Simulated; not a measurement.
# Phonon branches of CaO

Lime (CaO) in the cubic space group Fm3̄m; a = 4.707 Å. Frequencies computed with LDA from displaced atoms in supercells that cover a 6 × 6 × 6 mesh of wavevectors (a plane-wave cutoff of 420 eV and 6 × 6 × 6 k-points for the unit cell), at the computed lattice constants. The density of states beside it is slightly smoothed.

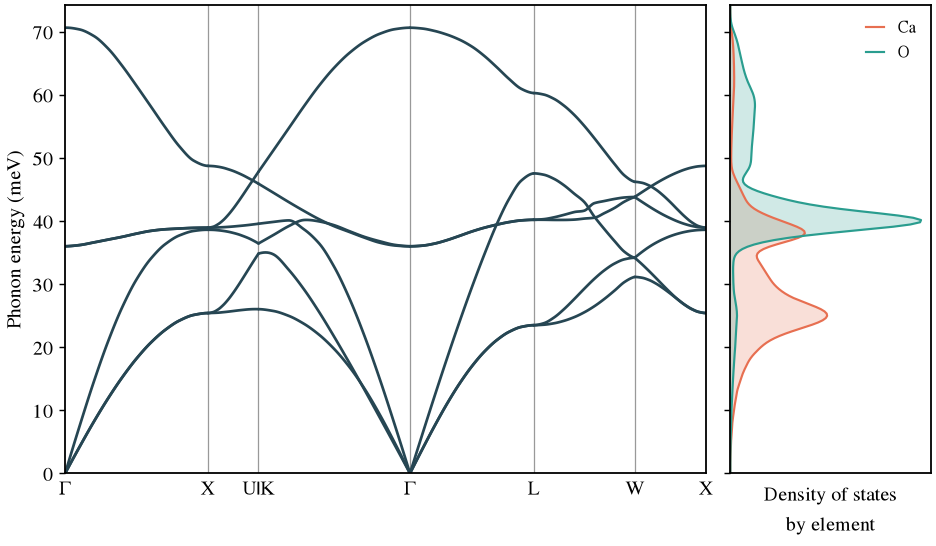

With two atoms in the primitive cell there are six branches, three of them acoustic. The top of the dispersion is 70.7 meV, reached at Γ. In the lowest 30 % of the frequency range Ca has 82 % of the density of states, in the highest quarter O has 85 %. At 300 K the thermal energy kT corresponds to 25.9 meV; the harmonic heat capacity then reaches 83 % of the classical 3R per mole of atoms. The zero-point energy comes to 56 meV per atom. The LO–TO splitting is included. It puts the highest mode at Γ, approached from X, at 70.7 meV; without it all modes there would lie at 36.0 meV or below.

Measured cost: 10 min on 8 threads of Arm Neoverse V1, shared host (finite-displacement phonons and thermal conductivity, LDA, CaO, 2 atoms in the unit cell, k-mesh 6×6×6, cutoff 420 eV, q-mesh 6×6×6, third-order supercell 3×3×3, dense mesh 23×23×23).
